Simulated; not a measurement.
# S_P-In_B (+1) in a 54-atom cell of BP (F-43m), part 2 of 2

How does the lattice of BP (F-43m) respond to S_P-In_B at charge +1, and which states lie at the filling edge? The model is a cell of 54 host atoms with 1 P and 1 B taken out and 1 S and 1 In put in.

Plane-wave PAW DFT, r2SCAN; relaxation and single points of a defect supercell at fixed charge in a uniform background.

So far: The structure; Relaxation, r2SCAN.

**3. Levels and charges at this geometry**

Level of this step: plane-wave PAW DFT, r2SCAN; single point of a charged defect supercell on the structure relaxed with r2SCAN; PAW set soft_1.

This run also reports how far each state near the gap is spread.

qp1.point/input.yaml reads:

```yaml
crystal:
  checkpoint: "../qp1.relax.run"
  host: checkpoint
total_charge: 1
basis:
  ecutwfc: 500
  xc_grid: 2
hamiltonian:
  xc: r2scan
  pseudopotentials: { kind: paw, paw: { folder: soft_1 } }
kpoints:
  mp_grid: { grid: [2, 2, 2], shift: [0.5, 0.5, 0.5] }
scf:
  occupations: { method: fixed }
  max_iter: 60
output:
  forces: true
  eigenvalues: true
  charged_corrections:
    epsilon: 9.31
    static_epsilon: 9.42
    defect_position: [0.291667, 0.625, 0.625]
  eigenstates: { localisation: true }
  populations: true
  band_densities: [{ bands: [v1, v1] }, { bands: [c1, c1] }]
  write_density: true
  write_potential: true
  volumetric_format: npy
  elf: true
checkpoint:
  read: "../qp1.relax.run"
  write: "../qp1.point.run"
  compress: false
  write_wavefunctions: false
  write_every: 100000
```

The run is started by

```
$ dft run input.yaml --threads 4 --pin off --max-ram 7536MiB --backend cpu --events-out ev --progress --plain --runs-dir out
```

Numbers of over 12 decimals in the logs are rounded to 6 here.

What it wrote:

```text
[...]
Warning: the atoms were moved onto the symmetric positions of the space group found under crystal.symmetry.tolerance 1.0e-5 (fractional; [...]
Warning: checkpoint.read: the run can stay near the saved state's solution: 38 site(s) moved relative to the saved geometry (max |Δs| = 5.636e-6 fractional); [...]
crystal.checkpoint: the structure is that of <dir>, a `relax` run, at its step 6: its result, under r2scan at a charge of 1 e; 54 atoms read, 0 with a starting moment; crystal.structure_sha256 for this input is
[...]
Crystal: 54 atoms, lattice volume = 630.129 Å³
Basis set: ecut = 500 eV, 16049 PW (Γ), exchange–correlation on 144×144×144 points (8 copies of the dense FFT grid, shifted against one another)
Bands: 167, of which v1, the nominal top of the filled ones, is band 113 counted from 1 (112 counted from 0)
Symmetry: 6 space group operations
[...]
k-points: 2 of 8 (time reversal used)
[...]
SCF iter   1: F=—  HF=-30357.436622 eV  |F-HF|=—  |Δ(HF+E_count)|=         —  Δρ=1.30e-6  dr2=1.42e-8  dr2_τ=4.97e-8  ethr=1.80e-7  ⟨swp⟩=5.0  Hψ=2299  notcnv=0  defer=103
eigensolver tolerance schedule: the retry pair's looser diagonalisation over-reported the residual by 28547.30 of it (diagonalisation noise at an unbounded share of the residual, at the tolerance the schedule requests for it); [...]
[...]
SCF iter   2: F=—  HF=-30357.436392 eV  |F-HF|=—  |Δ(HF+E_count)|=   2.30e-4  Δρ=7.35e-7  dr2=5.99e-9  dr2_τ=3.33e-10  ethr=6.29e-12  ⟨swp⟩=26.5  Hψ=4020  notcnv=0
SCF iter   3: F=-30357.436392 eV  HF=-30357.436392 eV  |F-HF|=7.64e-10  |Δ(HF+E_count)|=  2.76e-10  Δρ=5.05e-7  dr2=2.33e-9  dr2_τ=3.82e-11  ethr=2.65e-12  ⟨swp⟩=7.0  Hψ=1704  notcnv=0
SCF 1 converged in 3 iterations: F = -30357.436392 eV  dr2 = 2.33e-9
[...]
SCF converged after 3 iterations
Free energy (F): -30357.436392 eV
[...]
Internal energy: -30357.436392 eV  (E = F + TS)
E sigma→0 (E₀):  -30357.436392 eV
Fermi energy:    9.752281 eV
[...]
--- Forces (eV/Å), atoms counted from 1 ---
  atom   1  B     -0.00039481    -0.00010201    -0.00010201
  atom   2  P      0.00031380     0.00009388     0.00009388
  [... 7 atoms left out ...]
  atom  10  S      0.00021107     0.00021107     0.00021107
  [... 1 atom left out ...]
  atom  12  P      0.00077361     0.00077361     0.00074273
  [... 3 atoms left out ...]
  atom  16  P      0.00077361     0.00074273     0.00077361
  atom  17  B     -0.00015557    -0.00090548    -0.00090548
  [... 4 atoms left out ...]
  atom  22  P     -0.00015021    -0.00063805    -0.00019088
  [... 3 atoms left out ...]
  atom  26  P     -0.00015021    -0.00019088    -0.00063805
  [... 1 atom left out ...]
  atom  28  P      0.00074273     0.00077361     0.00077361
  atom  29  B     -0.00090548    -0.00015557    -0.00090548
  [... 3 atoms left out ...]
  atom  33  B     -0.00090548    -0.00090548    -0.00015557
  [... 1 atom left out ...]
  atom  35  In     0.00074657     0.00074657     0.00074657
  [... 19 atoms left out ...]
  max |Σ_I F_I| component: 9.68e-4 eV/Å
--- Charged-cell corrections in eV (Makov–Payne, q = +1.000 e, ε = 9.310 of the electrons, 9.420 with the ions) ---
[...]
E_corr1          = +0.260537  (monopole, q²α_M/2εL)
  F Makov-Payne    = n/a  (the rows are of the electrons' constant alone; dft place-levels tells what screens the charge)
[...]
--- Band table (eV) ---
[...]
--- Löwdin populations: 54 sites ---
  site symbol       q [e]
     0      B      3.6262
     1      P      4.2492
  [... 7 atoms left out ...]
     9      S      5.4182
  [... 1 atom left out ...]
    11      P      4.5147
  [... 3 atoms left out ...]
    15      P      4.5147
    16      B      3.5581
  [... 4 atoms left out ...]
    21      P      4.2948
  [... 3 atoms left out ...]
    25      P      4.2948
  [... 1 atom left out ...]
    27      P      4.5147
    28      B      3.5581
  [... 3 atoms left out ...]
    32      B      3.5581
  [... 1 atom left out ...]
    34     In     12.6268
  [... 19 atoms left out ...]
  spilling = 0.008027 (of n_electrons = 226.000000)
--- Band densities, each state counted as filled ---
  window                                       electrons  max residual (eV)  cut levels
  bands: [v1, v1]                               2.000000             2.4e-9           1
  bands: [c1, c1]                               2.000000             1.7e-4           0
```

Run time: 27 s. Hardware: 4 threads of Arm Neoverse V1, shared host; peak memory 1.8 GiB; 1.8 min of CPU time.

States next to the filling edge at the first k-point, on the run's own zero (eigenstates.tsv). The participation number counts the atoms that a state is spread over, of 54; bands count from 0.

| spin | band | energy (eV) | occupation | participation | largest share on | share |
| --- | --- | --- | --- | --- | --- | --- |
| both | 107 | 8.195 | 2.00 | 44.2 | P34 | 0.04 |
| both | 108 | 8.679 | 2.00 | 51.4 | S10 | 0.04 |
| both | 109 | 8.817 | 2.00 | 39.8 | P12 | 0.05 |
| both | 110 | 8.817 | 2.00 | 39.8 | P16 | 0.06 |
| both | 111 | 9.752 | 2.00 | 22.6 | P12 | 0.11 |
| both | 112 | 9.752 | 2.00 | 22.6 | P16 | 0.12 |
| both | 113 | 11.236 | 0.00 | 38.5 | S10 | 0.06 |
| both | 114 | 11.455 | 0.00 | 51.8 | S10 | 0.03 |
| both | 115 | 11.455 | 0.00 | 51.8 | S10 | 0.03 |
| both | 116 | 11.612 | 0.00 | 41.0 | S10 | 0.06 |
| both | 117 | 11.742 | 0.00 | 47.0 | P48 | 0.04 |

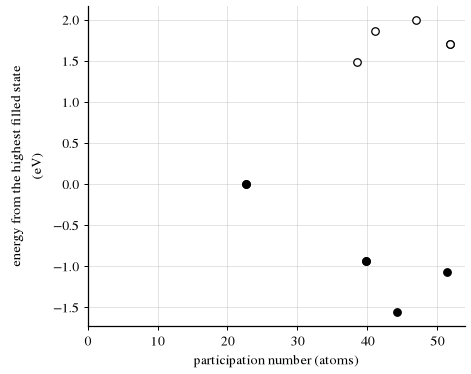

States next to the filling edge at the first k-point: energy against spread. Filled marks are occupied, open marks empty.

Under r2SCAN at the first k-point of a 2×2×2 shifted mesh, the highest filled state is spread over 23 of 54 atoms, and the lowest empty one, 1.48 eV above it, is spread over 39 of 54 atoms.

Löwdin populations of the atoms near the centre, and their excess over far atoms of the same element, which can also hold differences between inequivalent host sites (the log counts sites from 0):

| atom | distance from the centre (Å) | electrons | excess |
| --- | --- | --- | --- |
| In35 | 1.06 | 12.627 | - |
| S10 | 1.27 | 5.418 | - |
| B29 | 2.52 | 3.558 | -0.065 |
| B33 | 2.53 | 3.558 | -0.065 |
| B17 | 2.54 | 3.558 | -0.065 |
| P28 | 2.78 | 4.515 | 0.239 |
| P12 | 2.79 | 4.515 | 0.239 |
| P16 | 2.79 | 4.515 | 0.239 |

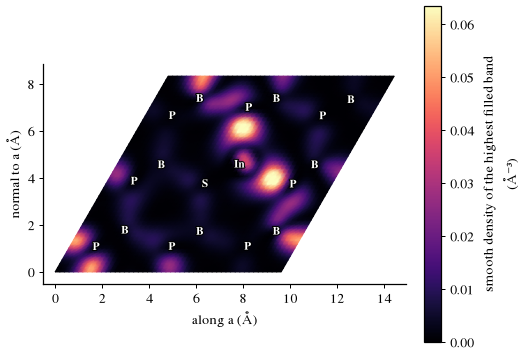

Smooth density of the highest filled band in the ac plane at fractional y = 0.625, through the centre, with atoms of P and S and B and In within 0.45 Å of it.

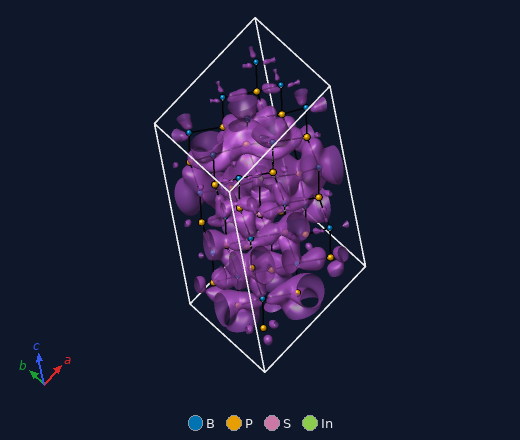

Surface of smooth density of the highest filled band = 0.0044 Å⁻³, which holds about 70 % of the integral of its size.

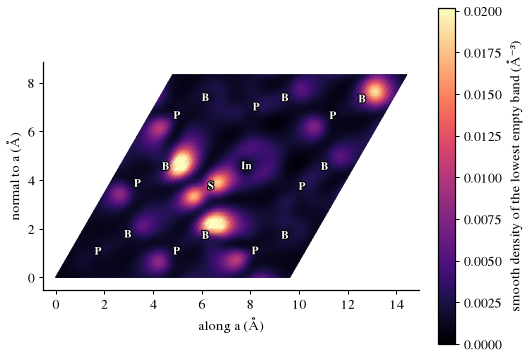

Smooth density of the lowest empty band in the ac plane at fractional y = 0.625, through the centre, with atoms of P and S and B and In within 0.45 Å of it.

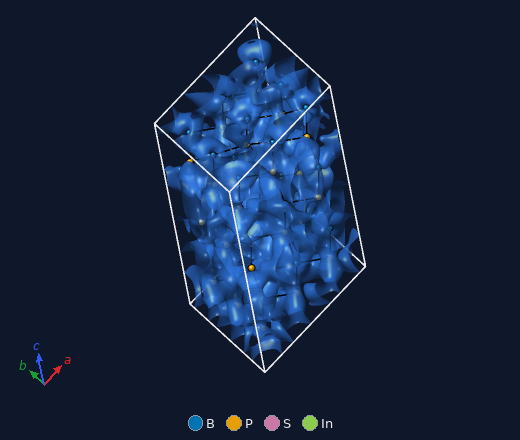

Surface of smooth density of the lowest empty band = 0.0028 Å⁻³, which holds about 70 % of the integral of its size.

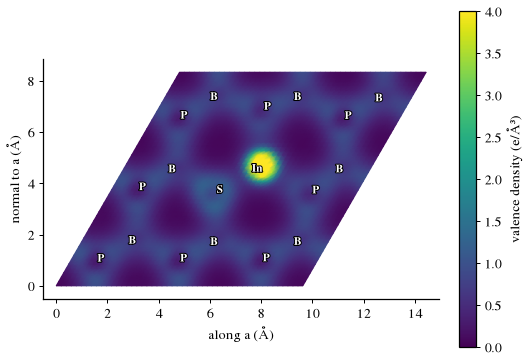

Valence density in the ac plane at fractional y = 0.625, through the centre, with atoms of P and S and B and In within 0.45 Å of it. It is the smooth field of the valence electrons, not physical close to the nuclei.

From the caveats of place-levels on the r2SCAN run of this state at a 2×2×2 shifted mesh, each cut to its opening words:

- charge +1: it parts from the run at its places by a charge that spreads by about 2.7 Å along one vector (1.4 Å or more is wide), by its potential at epsilon 9.31, taken [...]
- charge +1: the far atoms show a dipole or second moment of the defect's charge, for which the correction takes or leaves out 0.252 eV: further moments aren't read, and [...]

**4. Results**

| Quantity | Value |
| --- | --- |
| charge | +1 |
| total moment | none, the run has no spin polarisation |
| energy gained in the first finished relaxation of this state as set up | 9.44 eV, from the randomly displaced start |
| largest displacement from the ideal sites | 0.34 Å |
| atoms nearest to the centre | In 1.06, S 1.27, B 2.52, B 2.53, B 2.54, P 2.78, P 2.79, P 2.79 Å |
| highest filled state at the first k-point | spread over 23 of 54 atoms |
| lowest empty state at the first k-point | 1.48 eV above it, spread over 39 of 54 atoms |

At charge +1 the cell relaxes by 9.44 eV from its start (a figure that depends in part on that start) in its first finished relaxation; after the last one (r2SCAN) atoms stand up to 0.34 Å from the ideal sites; at the first k-point the highest filled state is spread over 23 of 54 atoms and the lowest empty one lies 1.48 eV above it. place-levels (r2SCAN) holds charge +1 at 0 μB, and puts (+2/+1) at -0.05 eV (with band filling) and (+1/0) at 1.37 eV above the valence top, with a gap of 1.41 eV. The energy fell by 9.441 eV from the randomly displaced start; against the sites as typed, P12 ends farthest off, by 0.34 Å, once the mean shift is taken out. Against a neutral run at the same places, place-levels reads the difference in charge as wide (2.69 Å where it is widest against the cell, wide from 1.36 Å); the carrier so read can be that of either run. What this leaves open: r2SCAN makes the gap too small and tends to spread out bound carriers; spin–orbit coupling, which can matter with heavy atoms, is left out.

[Logs are printed without paths, hosts, clocks, repeated set-up lines and the standing remarks that a program may print on its own settings, such as how far it seeks lower states.]

[Hosts, paths, dates, database ids (printed as entryN), source tags and the programs' standing remarks are cut or masked in the printed files.]

[A defect's name tells the site on which it was built; relaxed atoms can leave that site.]

[For some hosts the program warned that the k-mesh of the response run may be too coarse for force constants and the static dielectric constant; such warnings are not shown here.]
